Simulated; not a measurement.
**C₃H₉AlO: a short trajectory**

What does C₃H₉AlO do in its first 10 fs at constant energy, with the temperature set to 500 K?

The runs use an electronic-structure code, Gaussian basis; r2SCAN/def2-SVP.

### Step 1. The geometry

An earlier PBE0-D4 in a triple-zeta def2 set relaxation fixed the geometry.

14 atoms, charge 0, spin multiplicity 1.

Atoms are counted from 1 here; the program's logs count them from 0.

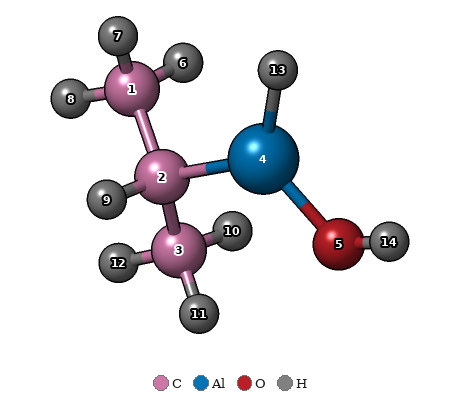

The geometry (carbon pink, aluminium blue, oxygen red, hydrogen grey); atoms are numbered from 1 in the order of the file.

Geometry (Å):

| atom | x (Å) | y (Å) | z (Å) |
| --- | --- | --- | --- |
| C1 | -1.18616 | 0.22108 | 1.21227 |
| C2 | 0.15263 | 0.20533 | 0.47322 |
| C3 | 0.81791 | -1.16798 | 0.54375 |
| Al4 | -0.00186 | 0.90191 | -1.35288 |
| O5 | 1.02982 | 0.24212 | -2.53372 |
| H6 | -1.89485 | -0.48971 | 0.77406 |
| H7 | -1.66259 | 1.20562 | 1.19297 |
| H8 | -1.06366 | -0.06295 | 2.26421 |
| H9 | 0.81526 | 0.92310 | 0.98358 |
| H10 | 0.19783 | -1.93623 | 0.07107 |
| H11 | 1.78607 | -1.18401 | 0.03808 |
| H12 | 0.97624 | -1.47985 | 1.58329 |
| H13 | -1.01381 | 2.05447 | -1.77876 |
| H14 | 1.03426 | 0.53800 | -3.44245 |

### Step 2. Dynamics

in.yaml reads:

```yaml
crystal:
  periodic: [false, false, false]
  atoms:
    - {symbol: C, position_ang: [-1.186162, 0.221076, 1.212272]}
    - {symbol: C, position_ang: [0.152635, 0.205326, 0.473224]}
    - {symbol: C, position_ang: [0.817912, -1.167980, 0.543753]}
    - {symbol: Al, position_ang: [-0.001855, 0.901912, -1.352884]}
    - {symbol: O, position_ang: [1.029819, 0.242122, -2.533722]}
    - {symbol: H, position_ang: [-1.894850, -0.489713, 0.774059]}
    - {symbol: H, position_ang: [-1.662588, 1.205624, 1.192970]}
    - {symbol: H, position_ang: [-1.063658, -0.062946, 2.264210]}
    - {symbol: H, position_ang: [0.815259, 0.923097, 0.983579]}
    - {symbol: H, position_ang: [0.197828, -1.936234, 0.071075]}
    - {symbol: H, position_ang: [1.786071, -1.184012, 0.038084]}
    - {symbol: H, position_ang: [0.976242, -1.479851, 1.583290]}
    - {symbol: H, position_ang: [-1.013809, 2.054473, -1.778758]}
    - {symbol: H, position_ang: [1.034257, 0.538002, -3.442450]}
basis:
  gaussian: {orbitals: def2-SVP}
hamiltonian: {xc: {name: r2SCAN}}
md: {timestep: 0.5 fs, n_steps: 20, ensemble: nve, temperature: 500, initial_velocities: maxwell_boltzmann, seed: 429}
```

Command:

```console
$ dft run in.yaml --threads 4 --pin off --events-out ev --progress --plain --max-ram 10444MiB
```

What it wrote:

```text
Functional definition: r2SCAN
  name "r2SCAN"
  cite "Furness, Kaplan, Ning, Perdew & Sun, J. Phys. Chem. Lett. 11, 8208 (2020) doi:10.1021/acs.jpclett.0c02405"
  cite "Furness, Kaplan, Ning, Perdew & Sun, J. Phys. Chem. Lett. 11, 9248 (2020) doi:10.1021/acs.jpclett.0c03077"
  parent r2scan
  parameter k0 = 0.174
  parameter k1 = 0.065
  parameter a1 = 4.9479
  exchange = r2scan_x(k0 = k0, k1 = k1, a1 = a1)
  correlation = r2scan_c
1332 factors; their error is unknown
mean field evaluation 1: about -11878.2151 eV, gradient 8.2e1 eV
mean field evaluation 2: about -11836.4821 eV, gradient 1.5e2 eV
mean field evaluation 4: about -11893.0416 eV, gradient 1.1e1 eV
mean field evaluation 8: about -11893.2986 eV, gradient 2.2e-1 eV
mean field evaluation 16: about -11893.2377 eV, gradient 2.4e-4 eV
mean field -11893.23771683 eV, -437.0684245673 hartree, gradient 2.2e-5 eV, S^2 0.000000; 0 other end points of the search recorded, 0 dependent functions left out
the calculation of the forces begins
reference -11893.23772941 eV, -437.0684250299 hartree; 24, 24 occupied and 95, 95 virtual orbitals, 1332 factors
md step     0: t =     0.00 fs  T =   500.0 K  F+E_penalty+E_count = -11893.23771683 eV  E_kin = 0.775560 eV  conserved = -11892.46215683 eV  (29 SCF iters)
these checks for a lower state are left out or cut short: starts, cluster_reference, orbital_swaps, neighbouring_geometries, increment
1332 factors; their error is unknown
mean field -11893.19405331 eV, -437.0668199628 hartree, gradient 1.2e-5 eV, S^2 0.000000; 0 other end points of the search recorded, 0 dependent functions left out
the calculation of the forces begins
reference -11893.19406588 eV, -437.0668204247 hartree; 24, 24 occupied and 95, 95 virtual orbitals, 1332 factors
md step     1: t =     0.50 fs  T =   472.6 K  F+E_penalty+E_count = -11893.19405331 eV  E_kin = 0.733005 eV  conserved = -11892.46104784 eV  (30 SCF iters)
these checks for a lower state are left out or cut short: starts, cluster_reference, orbital_swaps, neighbouring_geometries, increment
1332 factors; their error is unknown
mean field evaluation 32: about -11893.0947 eV, gradient 1.2e-5 eV
mean field -11893.09473317 eV, -437.0631700150 hartree, gradient 1.2e-5 eV, S^2 0.000000; 0 other end points of the search recorded, 0 dependent functions left out
the calculation of the forces begins
reference -11893.09474573 eV, -437.0631704764 hartree; 24, 24 occupied and 95, 95 virtual orbitals, 1332 factors
md step     2: t =     1.00 fs  T =   410.3 K  F+E_penalty+E_count = -11893.09473317 eV  E_kin = 0.636486 eV  conserved = -11892.45824749 eV  (30 SCF iters)
[... from here on, the SCF cycles and remarks between the steps are left out ...]
md step     3: t =     1.50 fs  T =   340.3 K  F+E_penalty+E_count = -11892.98307790 eV  E_kin = 0.527792 eV  conserved = -11892.45528578 eV  (30 SCF iters)
md step     4: t =     2.00 fs  T =   290.1 K  F+E_penalty+E_count = -11892.90401757 eV  E_kin = 0.449925 eV  conserved = -11892.45409234 eV  (30 SCF iters)
md step     5: t =     2.50 fs  T =   271.3 K  F+E_penalty+E_count = -11892.87598227 eV  E_kin = 0.420889 eV  conserved = -11892.45509288 eV  (30 SCF iters)
md step     6: t =     3.00 fs  T =   275.7 K  F+E_penalty+E_count = -11892.88449314 eV  E_kin = 0.427600 eV  conserved = -11892.45689334 eV  (30 SCF iters)
md step     7: t =     3.50 fs  T =   286.1 K  F+E_penalty+E_count = -11892.90173479 eV  E_kin = 0.443706 eV  conserved = -11892.45802884 eV  (30 SCF iters)
md step     8: t =     4.00 fs  T =   290.3 K  F+E_penalty+E_count = -11892.90848553 eV  E_kin = 0.450345 eV  conserved = -11892.45814063 eV  (30 SCF iters)
md step     9: t =     4.50 fs  T =   285.7 K  F+E_penalty+E_count = -11892.90085044 eV  E_kin = 0.443198 eV  conserved = -11892.45765276 eV  (30 SCF iters)
md step    10: t =     5.00 fs  T =   275.8 K  F+E_penalty+E_count = -11892.88486789 eV  E_kin = 0.427773 eV  conserved = -11892.45709482 eV  (30 SCF iters)
md step    11: t =     5.50 fs  T =   265.5 K  F+E_penalty+E_count = -11892.86863015 eV  E_kin = 0.411847 eV  conserved = -11892.45678338 eV  (30 SCF iters)
md step    12: t =     6.00 fs  T =   258.1 K  F+E_penalty+E_count = -11892.85720873 eV  E_kin = 0.400421 eV  conserved = -11892.45678727 eV  (30 SCF iters)
md step    13: t =     6.50 fs  T =   254.2 K  F+E_penalty+E_count = -11892.85132965 eV  E_kin = 0.394343 eV  conserved = -11892.45698655 eV  (30 SCF iters)
md step    14: t =     7.00 fs  T =   252.6 K  F+E_penalty+E_count = -11892.84897459 eV  E_kin = 0.391795 eV  conserved = -11892.45717983 eV  (31 SCF iters)
md step    15: t =     7.50 fs  T =   252.1 K  F+E_penalty+E_count = -11892.84825428 eV  E_kin = 0.391025 eV  conserved = -11892.45722930 eV  (31 SCF iters)
md step    16: t =     8.00 fs  T =   252.9 K  F+E_penalty+E_count = -11892.84938742 eV  E_kin = 0.392218 eV  conserved = -11892.45716923 eV  (31 SCF iters)
md step    17: t =     8.50 fs  T =   256.1 K  F+E_penalty+E_count = -11892.85430975 eV  E_kin = 0.397190 eV  conserved = -11892.45711952 eV  (30 SCF iters)
md step    18: t =     9.00 fs  T =   263.2 K  F+E_penalty+E_count = -11892.86523937 eV  E_kin = 0.408214 eV  conserved = -11892.45702504 eV  (30 SCF iters)
md step    19: t =     9.50 fs  T =   276.3 K  F+E_penalty+E_count = -11892.88534653 eV  E_kin = 0.428605 eV  conserved = -11892.45674141 eV  (30 SCF iters)
these checks for a lower state are left out or cut short: starts, cluster_reference, orbital_swaps, neighbouring_geometries, increment
1332 factors; their error is unknown
mean field -11892.91976461 eV, -437.0567400388 hartree, gradient 1.2e-5 eV, S^2 0.000000; 0 other end points of the search recorded, 0 dependent functions left out
the calculation of the forces begins
reference -11892.91977721 eV, -437.0567405019 hartree; 24, 24 occupied and 95, 95 virtual orbitals, 1332 factors
1332 factors; their error is unknown
mean field evaluation 192: about -11892.9196 eV, gradient 2.6e-1 eV
mean field -11892.91976461 eV, -437.0567400388 hartree, gradient 1.9e-5 eV, S^2 0.000000; 1 other end points of the search recorded, 0 dependent functions left out
the calculation of the forces begins
reference -11892.91977721 eV, -437.0567405019 hartree; 24, 24 occupied and 95, 95 virtual orbitals, 1332 factors
md step    20: t =    10.00 fs  T =   298.6 K  F+E_penalty+E_count = -11892.91976461 eV  E_kin = 0.463145 eV  conserved = -11892.45662000 eV  (30 SCF iters)
Total energy: -11892.91977721 eV, -437.0567405019 hartree
Atom 0 at    -1.179287     0.212703     1.190453 Å, force    -0.766143     0.370429    -1.791827 eV/Å
Atom 1 at     0.138700     0.164304     0.451725 Å, force     0.674994     0.089699    -0.009047 eV/Å
Atom 2 at     0.829337    -1.185740     0.591295 Å, force    -0.260593    -0.978426     1.494558 eV/Å
Atom 3 at    -0.011669     0.945142    -1.344222 Å, force     0.516465    -0.285833    -0.910814 eV/Å
Atom 4 at     1.028122     0.227842    -2.572155 Å, force    -1.205404    -0.476688     4.297944 eV/Å
Atom 5 at    -1.835988    -0.578221     0.803581 Å, force    -0.277736    -0.082170     0.032777 eV/Å
Atom 6 at    -1.705008     1.173585     1.053445 Å, force    -0.045338    -0.003189    -0.020144 eV/Å
Atom 7 at    -1.082698     0.069507     2.225179 Å, force     0.273653    -0.394885     2.077938 eV/Å
Atom 8 at     0.828075     0.842187     1.000102 Å, force    -0.021824     0.366911    -0.231507 eV/Å
Atom 9 at     0.228008    -2.080164     0.332639 Å, force    -0.287027     0.344318    -0.154655 eV/Å
Atom 10 at     1.735886    -1.304160     0.030173 Å, force     0.877247     0.205782    -0.690444 eV/Å
Atom 11 at     1.133924    -1.376997     1.668122 Å, force    -0.299042     0.214192    -0.692228 eV/Å
Atom 12 at    -1.028297     2.195064    -1.669609 Å, force     0.422721    -0.465360     0.045488 eV/Å
Atom 13 at     1.138482     0.497345    -3.429762 Å, force     0.398027     1.095219    -3.448038 eV/Å
Dipole moment:    -0.005762     0.112423    -0.087147 e Å
```

It took 36 s on 4 threads of AMD EPYC 7B13, shared host.

### Step 3. Frames and traces

Step by step, with energies from the first frame:

| time (fs) | T (K) | potential (meV) | conserved (meV) | C1–H8 (Å) |
| --- | --- | --- | --- | --- |
| 0.0 | 500 | 0.0 | 0.00 | 1.096 |
| 0.5 | 473 | 43.7 | 1.11 | 1.121 |
| 1.0 | 410 | 143.0 | 3.91 | 1.144 |
| 1.5 | 340 | 254.6 | 6.87 | 1.165 |
| 2.0 | 290 | 333.7 | 8.06 | 1.181 |
| 2.5 | 271 | 361.7 | 7.06 | 1.193 |
| 3.0 | 276 | 353.2 | 5.26 | 1.199 |
| 3.5 | 286 | 336.0 | 4.13 | 1.199 |
| 4.0 | 290 | 329.2 | 4.02 | 1.194 |
| 4.5 | 286 | 336.9 | 4.50 | 1.183 |
| 5.0 | 276 | 352.8 | 5.06 | 1.166 |
| 5.5 | 266 | 369.1 | 5.37 | 1.146 |
| 6.0 | 258 | 380.5 | 5.37 | 1.123 |
| 6.5 | 254 | 386.4 | 5.17 | 1.098 |
| 7.0 | 253 | 388.7 | 4.98 | 1.075 |
| 7.5 | 252 | 389.5 | 4.93 | 1.054 |
| 8.0 | 253 | 388.3 | 4.99 | 1.038 |
| 8.5 | 256 | 383.4 | 5.04 | 1.029 |
| 9.0 | 263 | 372.5 | 5.13 | 1.028 |
| 9.5 | 276 | 352.4 | 5.42 | 1.035 |
| 10.0 | 299 | 318.0 | 5.54 | 1.049 |

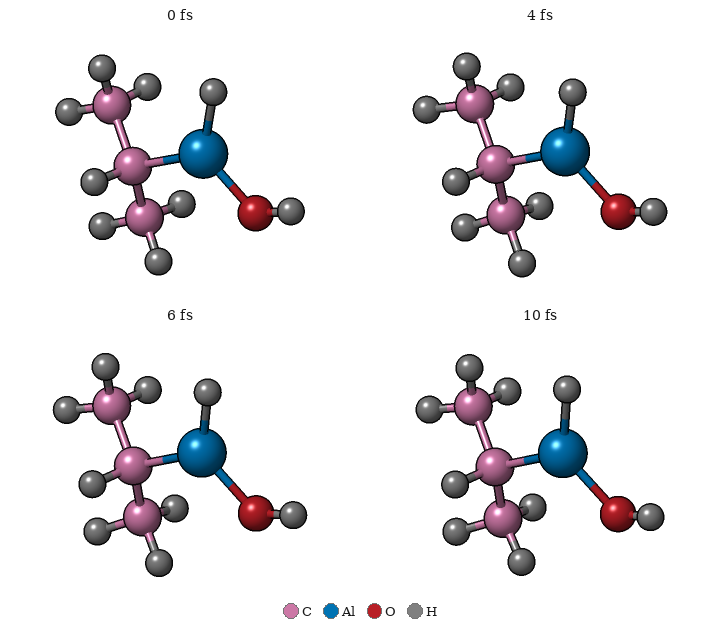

Four frames; sticks are those of the first frame.

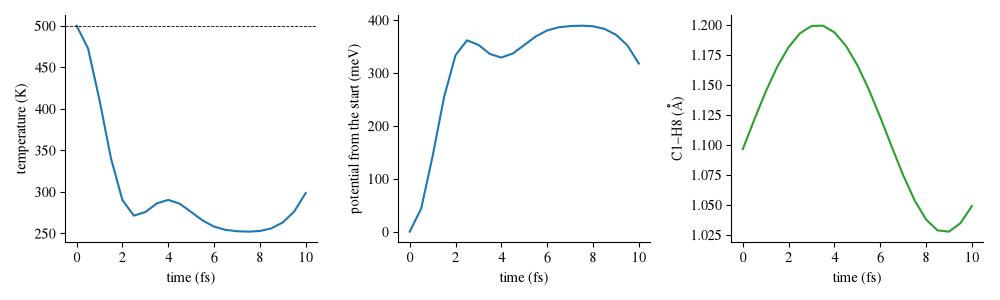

Temperature (the set value dashed), potential energy and the bond that swings most.

Positions (Å) and forces (eV/Å) at 10.0 fs:

```xyz
14

C    -1.179    0.213    1.190   -0.766    0.370   -1.792
C     0.139    0.164    0.452    0.675    0.090   -0.009
C     0.829   -1.186    0.591   -0.261   -0.978    1.495
Al   -0.012    0.945   -1.344    0.516   -0.286   -0.911
O     1.028    0.228   -2.572   -1.205   -0.477    4.298
H    -1.836   -0.578    0.804   -0.278   -0.082    0.033
H    -1.705    1.174    1.053   -0.045   -0.003   -0.020
H    -1.083    0.070    2.225    0.274   -0.395    2.078
H     0.828    0.842    1.000   -0.022    0.367   -0.232
H     0.228   -2.080    0.333   -0.287    0.344   -0.155
H     1.736   -1.304    0.030    0.877    0.206   -0.690
H     1.134   -1.377    1.668   -0.299    0.214   -0.692
H    -1.028    2.195   -1.670    0.423   -0.465    0.045
H     1.138    0.497   -3.430    0.398    1.095   -3.448
```

### Step 4. Summary of results

```
                              quantity                          value
                                length             20 steps of 0.5 fs
     temperature, first and last frame                     500, 299 K
              temperature, second half  mean 264 K, from 252 to 299 K
                swing of the potential                        389 meV
largest change of the conserved energy                       8.06 meV
                        range of C1–H8               1.028 to 1.199 Å
```

From 500 K at the start the temperature swings between 252 and 500 K: with 14 atoms it has no steady value yet; starting near a minimum, about half of the kinetic energy flows into the potential. The conserved energy moves by 8.06 meV, 2.1 % of the potential's swing, so the step is short enough for this stretch. C1–H8 swings most, by 0.17 Å; no bond breaks. A run of 10 fs gives no averages.
